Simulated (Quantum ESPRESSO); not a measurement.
# Monolayer T-SnS2, strain +2 %: surface electronic structure, part 3 of 3

Wanted: the bands by layer, the work function or ionisation potential, and valence spectra of monolayer T-SnS2, strain +2 %. Spin–orbit coupling is left out of the bands unless a step names it.

Quantum ESPRESSO 7.5; DFT, PBEsol, plane waves, ultrasoft GBRV pseudopotentials, scalar-relativistic.

So far, gap on the k-mesh (eV): step 2 (relaxation) 1.58; step 3 (self-consistent run) 1.58.

**5. Bands by layer**

The bands are solved at chosen points on the fixed potential, and their plane-wave coefficients give each state's share by layer.

File bands.in:

```
&control
  calculation = 'bands'
  prefix = 'pes'
  outdir = './tmp'
  pseudo_dir = './pp'
  verbosity = 'high'
/
&system
  ibrav = 0
  nat = 3
  ntyp = 2
  ecutwfc = 40.0
  ecutrho = 200.0
  occupations = 'smearing'
  nbnd = 21
  smearing = 'fd'
  degauss = 0.00147
/
&electrons
  conv_thr = 1.8e-08
  mixing_beta = 0.3
  electron_maxstep = 120
  mixing_mode = 'local-TF'
  diago_full_acc = .true.
/
ATOMIC_SPECIES
S 32.0600 s_pbesol_v1.4.uspp.F.UPF
Sn 118.7100 sn_pbesol_v1.4.uspp.F.UPF
CELL_PARAMETERS angstrom
 3.711780180 0.000000000 0.000000000
 -1.855890090 3.214494430 0.000000000
 0.000000000 0.000000000 17.934000410
ATOMIC_POSITIONS crystal
S 0.333333330 0.666666670 0.580622070
Sn 0.000000000 0.000000000 0.500000000
S 0.666666670 0.333333330 0.419377930
K_POINTS crystal
48
 0.33333333 0.33333333 0.00000000 1
 0.31666667 0.31666667 0.00000000 1
 0.30000000 0.30000000 0.00000000 1
 0.28333333 0.28333333 0.00000000 1
 0.26666667 0.26666667 0.00000000 1
 0.25000000 0.25000000 0.00000000 1
 ! [... 40 more points ...]
 0.36666667 0.26666667 0.00000000 1
 0.35000000 0.30000000 0.00000000 1
```

Launch:

```console
$ OMP_NUM_THREADS=1 mpirun -n 4 pw.x -nk 4 -in bands.in > bands.out
```

The program printed:

```text
[banner, memory and clock lines left out]
Program PWSCF v.7.5 starts

          URL

     Atomic positions and unit cell read from directory:
     ./tmp/pes.save/

     Message from routine setup:
     using ibrav=0 with symmetry is DISCOURAGED, use correct ibrav instead

     G-vector sticks info

     bravais-lattice index     =            0
     lattice parameter (alat)  =       7.0142  a.u.
     unit-cell volume          =    1444.0050 (a.u.)^3
     number of atoms/cell      =            3
     number of atomic types    =            2
     number of electrons       =        26.00
     number of Kohn-Sham states=           21
     kinetic-energy cutoff     =      40.0000  Ry
     charge density cutoff     =     200.0000  Ry
     Exchange-correlation= SLA  PW   PSX  PSC
                           (   1   4  10   8   0   0   0)

     celldm(1)=   7.014248  celldm(2)=   0.000000  celldm(3)=   0.000000
     celldm(4)=   0.000000  celldm(5)=   0.000000  celldm(6)=   0.000000

     crystal axes: (cart. coord. in units of alat)
               a(1) = (   1.000000   0.000000   0.000000 )
               a(2) = (  -0.500000   0.866025   0.000000 )
               a(3) = (   0.000000   0.000000   4.831644 )

     reciprocal axes: (cart. coord. in units 2 pi/alat)
               b(1) = (  1.000000  0.577351 -0.000000 )
               b(2) = (  0.000000  1.154701  0.000000 )
               b(3) = (  0.000000 -0.000000  0.206969 )

     PseudoPot. # 1 for S  read from file:
     ./pp/s_pbesol_v1.4.uspp.F.UPF
     Pseudo is Ultrasoft + core correction, Zval =  6.0
     Generated by new atomic code, or converted to UPF format
     Using radial grid of  907 points,  6 beta functions with:
                l(1) =   0
                l(2) =   0
                l(3) =   1
                l(4) =   1
                l(5) =   2
                l(6) =   2
     Q(r) pseudized with  8 coefficients,  rinner =    1.300   1.300   1.300
                                                       1.300   1.300

     PseudoPot. # 2 for Sn read from file:
     ./pp/sn_pbesol_v1.4.uspp.F.UPF
     Pseudo is Ultrasoft + core correction, Zval = 14.0
     Generated by new atomic code, or converted to UPF format
     Using radial grid of  891 points,  6 beta functions with:
                l(1) =   0
                l(2) =   0
                l(3) =   1
                l(4) =   1
                l(5) =   2
                l(6) =   2
     Q(r) pseudized with  8 coefficients,  rinner =    1.350   1.350   1.350
                                                       1.350   1.350

     atomic species   valence    mass     pseudopotential
     S                 6.00    32.06000     S ( 1.00)
     Sn               14.00   118.71000     Sn( 1.00)

     12 Sym. Ops., with inversion, found

                                    s                        frac. trans.

      isym =  1     identity

 cryst.   s( 1) = (     1          0          0      )
                  (     0          1          0      )
                  (     0          0          1      )

 cart.    s( 1) = (  1.0000000 -0.0000000  0.0000000 )
                  (  0.0000000  1.0000000  0.0000000 )
                  (  0.0000000  0.0000000  1.0000000 )

      isym =  2     180 deg rotation - cart. axis [1,0,0]

 cryst.   s( 2) = (     1          0          0      )
                  (    -1         -1          0      )
                  (     0          0         -1      )

 cart.    s( 2) = (  1.0000000  0.0000000  0.0000000 )
                  (  0.0000000 -1.0000000  0.0000000 )
                  (  0.0000000  0.0000000 -1.0000000 )

      isym =  3     120 deg rotation - cryst. axis [0,0,1]

 cryst.   s( 3) = (     0          1          0      )
                  (    -1         -1          0      )
                  (     0          0          1      )

 cart.    s( 3) = ( -0.5000000 -0.8660258  0.0000000 )
[...]
isym =  4     120 deg rotation - cryst. axis [0,0,-1]

 cryst.   s( 4) = (    -1         -1          0      )
[...]
cart.    s( 4) = ( -0.5000000  0.8660258  0.0000000 )
[...]
isym =  5     180 deg rotation - cryst. axis [0,1,0]

 cryst.   s( 5) = (    -1         -1          0      )
[...]
cart.    s( 5) = ( -0.5000000 -0.8660258  0.0000000 )
[...]
isym =  6     180 deg rotation - cryst. axis [1,1,0]

 cryst.   s( 6) = (     0          1          0      )
[...]
cart.    s( 6) = ( -0.5000000  0.8660258  0.0000000 )
[...]
isym =  7     inversion

 cryst.   s( 7) = (    -1          0          0      )
[...]
cart.    s( 7) = ( -1.0000000  0.0000000  0.0000000 )
[...]
isym =  8     inv. 180 deg rotation - cart. axis [1,0,0]

 cryst.   s( 8) = (    -1          0          0      )
[...]
cart.    s( 8) = ( -1.0000000 -0.0000000  0.0000000 )
[...]
isym =  9     inv. 120 deg rotation - cryst. axis [0,0,1]

 cryst.   s( 9) = (     0         -1          0      )
[...]
cart.    s( 9) = (  0.5000000  0.8660258  0.0000000 )
[...]
isym = 10     inv. 120 deg rotation - cryst. axis [0,0,-1]

 cryst.   s(10) = (     1          1          0      )
[...]
number of k points=    48  Fermi-Dirac smearing, width (Ry)=  0.0015
                       cart. coord. in units 2pi/alat
        k(    1) = (   0.3333333   0.5773505   0.0000000), wk =   0.0416667
        k(    2) = (   0.3166667   0.5484830   0.0000000), wk =   0.0416667
        k(    3) = (   0.3000000   0.5196155   0.0000000), wk =   0.0416667
        k(    4) = (   0.2833333   0.4907480   0.0000000), wk =   0.0416667
        k(    5) = (   0.2666667   0.4618804   0.0000000), wk =   0.0416667
        k(    6) = (   0.2500000   0.4330129   0.0000000), wk =   0.0416667
        k(    7) = (   0.2333333   0.4041454   0.0000000), wk =   0.0416667
        k(    8) = (   0.2166667   0.3752779   0.0000000), wk =   0.0416667
        k(    9) = (   0.2000000   0.3464103   0.0000000), wk =   0.0416667
        k(   10) = (   0.1833333   0.3175428   0.0000000), wk =   0.0416667
[...]
cryst. coord.
[...]
k(   44) = (   0.4166667   0.1666667   0.0000000), wk =   0.0416667
        k(   45) = (   0.4000000   0.2000000   0.0000000), wk =   0.0416667
        k(   46) = (   0.3833333   0.2333333   0.0000000), wk =   0.0416667
        k(   47) = (   0.3666667   0.2666667   0.0000000), wk =   0.0416667
        k(   48) = (   0.3500000   0.3000000   0.0000000), wk =   0.0416667

     Dense  grid:    68961 G-vectors     FFT dimensions: (  32,  32, 160)

     Smooth grid:    49283 G-vectors     FFT dimensions: (  30,  30, 144)

     Dynamical RAM for                 wfc:       1.98 MB

     Dynamical RAM for     wfc (w. buffer):       1.98 MB

     Dynamical RAM for           str. fact:       2.10 MB

     Dynamical RAM for           local pot:       0.00 MB

     Dynamical RAM for          nlocal pot:       5.08 MB

     Dynamical RAM for                qrad:       2.27 MB

     Dynamical RAM for          rho,v,vnew:       6.91 MB

     Dynamical RAM for           G-vectors:       4.32 MB

     Dynamical RAM for          h,s,v(r/c):       0.08 MB

     Dynamical RAM for          <psi|beta>:       0.02 MB

     Dynamical RAM for                 psi:       3.95 MB

     Dynamical RAM for                hpsi:       3.95 MB

     Dynamical RAM for                spsi:       3.95 MB

     Dynamical RAM for      wfcinit/wfcrot:       3.96 MB

     Dynamical RAM for           addusdens:      50.24 MB

     The potential is recalculated from file :
     ./tmp/pes.save/charge-density

     negative rho (up, down):  4.452E-05 0.000E+00
     Starting wfcs are   17 randomized atomic wfcs +    4 random wfcs

     Band Structure Calculation
     Davidson diagonalization with overlap

     Computing kpt #:     1  of    12 on this pool

     Computing kpt #:     2  of    12 on this pool

     Computing kpt #:     3  of    12 on this pool

     Computing kpt #:     4  of    12 on this pool

     Computing kpt #:     5  of    12 on this pool

     Computing kpt #:     6  of    12 on this pool

     Computing kpt #:     7  of    12 on this pool

     Computing kpt #:     8  of    12 on this pool

     Computing kpt #:     9  of    12 on this pool

     Computing kpt #:    10  of    12 on this pool

     Computing kpt #:    11  of    12 on this pool

     Computing kpt #:    12  of    12 on this pool

     ethr =  6.92E-11,  avg # of iterations = 66.2

     End of band structure calculation

          k = 0.3333 0.5774 0.0000 (  6195 PWs)   bands (ev):

   -23.3823 -23.3823 -23.2931 -23.2931 -23.2789 -13.7257 -13.7257  -9.6621
    -6.2084  -6.2084  -5.7575  -3.2093  -3.2093   0.0536   3.6293   3.6293
     4.7637   5.6682   6.3162   6.3162   6.7828

          k = 0.3167 0.5485 0.0000 (  6193 PWs)   bands (ev):

   -23.3883 -23.3761 -23.2970 -23.2902 -23.2781 -13.8054 -13.6621  -9.6475
    -6.2682  -6.1810  -5.6872  -3.2827  -3.1386   0.0493   3.5443   3.7014
     4.7222   5.5978   6.1498   6.4837   6.8016

          k = 0.3000 0.5196 0.0000 (  6181 PWs)   bands (ev):

   -23.3934 -23.3704 -23.3006 -23.2896 -23.2756 -13.9097 -13.6084  -9.6003
    -6.3644  -6.1239  -5.5350  -3.3625  -3.0672   0.0417   3.4389   3.7715
     4.6207   5.4814   5.9427   6.5643   6.8433

          k = 0.2833 0.4907 0.0000 (  6177 PWs)   bands (ev):

   -23.3976 -23.3652 -23.3037 -23.2906 -23.2726 -14.0367 -13.5676  -9.5179
    -6.4427  -6.0440  -5.3509  -3.4430  -3.0004   0.0362   3.3275   3.8293
     4.4886   5.3758   5.7030   6.5185   6.8662

          k = 0.2667 0.4619 0.0000 (  6175 PWs)   bands (ev):

   -23.4006 -23.3605 -23.3064 -23.2922 -23.2701 -14.1827 -13.5424  -9.4007
    -6.4842  -5.9484  -5.1517  -3.5169  -2.9428   0.0351   3.2219   3.8645
     4.3445   5.2965   5.4502   6.3869   6.8063

          k = 0.2500 0.4330 0.0000 (  6185 PWs)   bands (ev):

[...]
4.1992   5.2030   5.2486   6.2099   6.6360

          k = 0.2333 0.4041 0.0000 (  6181 PWs)   bands (ev):

[...]
4.0589   4.9778   5.2333   6.0116   6.3993

          k = 0.2167 0.3753 0.0000 (  6187 PWs)   bands (ev):

[...]
3.9279   4.7884   5.2464   5.8094   6.1410

          k = 0.2000 0.3464 0.0000 (  6187 PWs)   bands (ev):

[...]
3.8115   4.6452   5.2634   5.6355   5.8833

          k = 0.1833 0.3175 0.0000 (  6159 PWs)   bands (ev):

[...]
3.7167   4.5516   5.1973   5.5804   5.6378

[...]
k = 0.4167 0.4330 0.0000 (  6197 PWs)   bands (ev):

[...]
4.0831   4.2538   6.8475   6.9089   7.4073

          k = 0.4000 0.4619 0.0000 (  6213 PWs)   bands (ev):

[...]
4.1989   4.5256   6.7211   6.8817   7.1891

          k = 0.3833 0.4907 0.0000 (  6193 PWs)   bands (ev):

[...]
-6.4851  -6.0603  -5.3091  -3.3570  -3.0605  -0.0597   3.5043   3.5927
     4.3720   4.8523   6.5585   6.8027   6.9686

          k = 0.3667 0.5196 0.0000 (  6203 PWs)   bands (ev):

   -23.3954 -23.3689 -23.3032 -23.2848 -23.2774 -13.8682 -13.6366  -9.6186
    -6.3649  -6.1516  -5.5109  -3.3255  -3.0966   0.0124   3.5205   3.6745
     4.5679   5.2113   6.3883   6.6344   6.8568

          k = 0.3500 0.5485 0.0000 (  6203 PWs)   bands (ev):

   -23.3887 -23.3757 -23.2978 -23.2890 -23.2784 -13.7955 -13.6703  -9.6498
    -6.2551  -6.2002  -5.6816  -3.2738  -3.1465   0.0455   3.5655   3.6784
     4.7137   5.5361   6.2668   6.4649   6.8024

     XML data file, pseudopotentials, collected wavefunctions

                                        0.00s GPU  (     734 calls)
```

The job ended after 34 s (4 MPI ranks of Arm Neoverse V1, shared host; 2.3 min of CPU time).

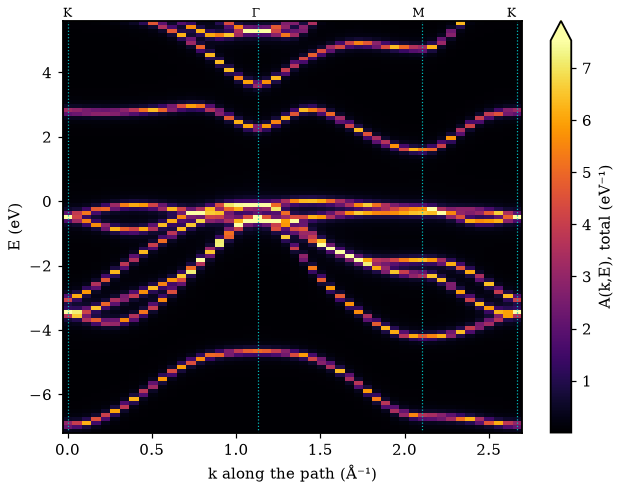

A(k,E), total over k along the path and E. Zero: valence-band maximum.

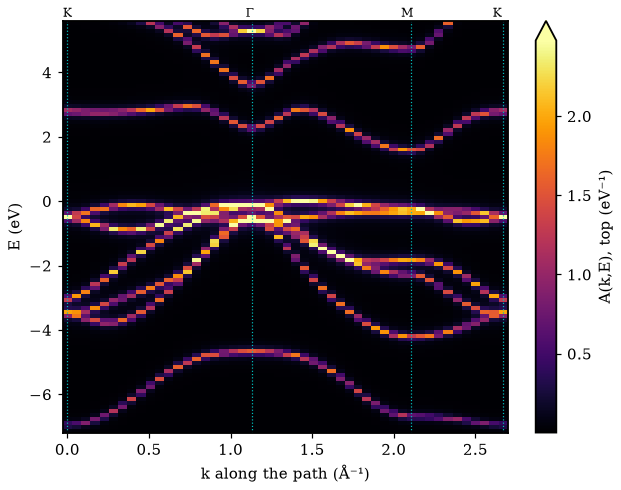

A(k,E), top over k along the path and E. Zero: valence-band maximum.

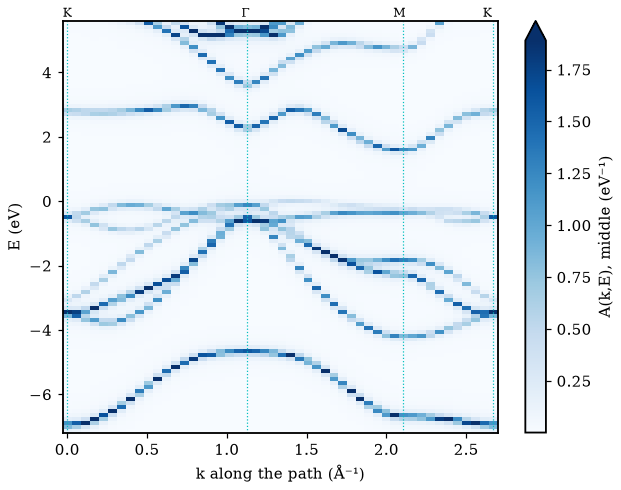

A(k,E), middle over k along the path and E. Zero: valence-band maximum.

Peaks of A(k,E) at the labelled points: for each region the eleven nearest the zero at most, each over 6 % of that point's highest, and the highest may be left out; weight and spread sum the levels within three half widths or 0.3 eV, so near peaks share levels. Peaks of the spectral function, the first 40 of 56 rows:

```
point  weight on  E (eV)  A (1/eV)  weight near the peak  rms spread of levels (eV)
    K      total   -6.93     6.223                     1                          0
    K      total   -3.49     12.63                     2                          0
    K      total   -3.03     6.501                     1                          0
    K      total   -0.49     12.61                     2                          0
    K      total    2.77     6.216                     1                          0
    K        top   -6.93     0.836                 0.134                          0
    K        top   -3.49     3.296                 0.521                          0
    K        top   -3.03     2.055                 0.317                          0
    K        top   -0.49     4.163                  0.66                          0
    K        top    2.77     2.096                 0.337                          0
    K     middle   -6.93     2.443                 0.393                          0
    K     middle   -3.49     3.144                   0.5                          0
    K     middle   -3.03     0.438                 0.063                          0
    K     middle   -0.49     1.613                 0.256                          0
    K     middle    2.77     1.256                 0.202                          0
    Γ      total   -4.69     6.242                     1                          0
    Γ      total   -0.53     14.52                     3                      0.041
    Γ      total   -0.13     12.67                     2                          0
    Γ      total    2.27     6.306                     1                          0
    Γ      total    3.61     6.246                     1                          0
    Γ      total    5.29      12.7                     2                          0
    Γ        top   -4.69     1.919                 0.307                          0
    Γ        top   -0.53     4.908                 1.002                      0.041
    Γ        top   -0.13     4.687                 0.741                          0
    Γ        top    2.27     1.493                 0.237                          0
    Γ        top    3.61     1.632                 0.261                          0
    Γ        top    5.29     2.581                 0.406                          0
    Γ     middle   -4.69     1.973                 0.316                          0
    Γ     middle   -0.53     2.214                 0.477                      0.042
    Γ     middle   -0.13     1.332                 0.208                          0
    Γ     middle    2.27     1.658                 0.263                          0
    Γ     middle    3.61     1.399                 0.224                          0
    Γ     middle    5.29       5.4                 0.851                          0
    M      total   -6.69     6.235                     1                          0
    M      total   -4.21     6.378                     1                          0
    M      total   -2.29     6.453                     1                          0
    M      total   -1.85     6.466                     1                          0
    M      total   -0.35     7.086                     2                       0.07
    M      total   -0.21     6.989                     2                       0.07
    M      total    1.57     6.251                     1                          0
```

States with weight above 0.08 nearest the zero at K of the zone, within the window kept, -6.9 to 5.6 eV (levels that the program groups as degenerate share a row):

```
E (eV)  weight, total  weight, top  weight, middle
 -6.93           1.00         0.13            0.39
 -3.48           2.00         0.52            0.50
 -3.03           1.00         0.32            0.06
 -0.48           2.00         0.66            0.26
  2.78           1.00         0.34            0.20
```

States with weight above 0.08 nearest the zero at Γ of the zone, within the window kept, -6.9 to 5.6 eV (levels that the program groups as degenerate share a row):

```
E (eV)  weight, total  weight, top  weight, middle
 -4.69           1.00         0.31            0.32
 -0.61           1.00         0.32            0.18
 -0.52           2.00         0.68            0.30
 -0.13           2.00         0.74            0.21
  2.28           1.00         0.24            0.26
  3.62           1.00         0.26            0.22
  5.30           2.00         0.41            0.85
```

States with weight above 0.08 nearest the zero at M of the zone, within the window kept, -6.9 to 5.6 eV (levels that the program groups as degenerate share a row):

```
E (eV)  weight, total  weight, top  weight, middle
 -6.68           1.00         0.19            0.33
 -4.21           1.00         0.28            0.18
 -2.28           1.00         0.24            0.23
 -1.85           1.00         0.31            0.21
 -0.35           1.00         0.30            0.17
 -0.21           1.00         0.36            0.04
  1.58           1.00         0.28            0.23
  4.75           1.00         0.25            0.14
```

**6. What came out**

```
ionisation potential          : 6.90 eV
electron affinity (Kohn–Sham) : 5.32 eV
```

In words: The valence top of monolayer T-SnS2, strain +2 % lies 6.90 eV below the vacuum and the lowest empty level 5.32 eV. The gap on the path is indirect, from a point between Γ and M to M. The strain counts from the parent's lattice, not from this functional's own. Spin–orbit coupling is left out, which matters for the heavy atoms here. The affinity uses the Kohn–Sham gap, which is too small, so the true affinity is lower and the true ionisation potential usually higher.

[Logs are printed without paths, hosts, clocks, repeated set-up lines and the standing remarks that a program may print on its own settings, such as how far it seeks lower states.]

[Hosts, paths, dates, database ids (printed as entryN), source tags and the programs' standing remarks are cut or masked in the printed files.]

[Maps of the electrostatic potential energy from the unnamed code leave out the sawtooth potential of an applied field or a dipole correction, so their vacuum need not be flat; work functions include it.]
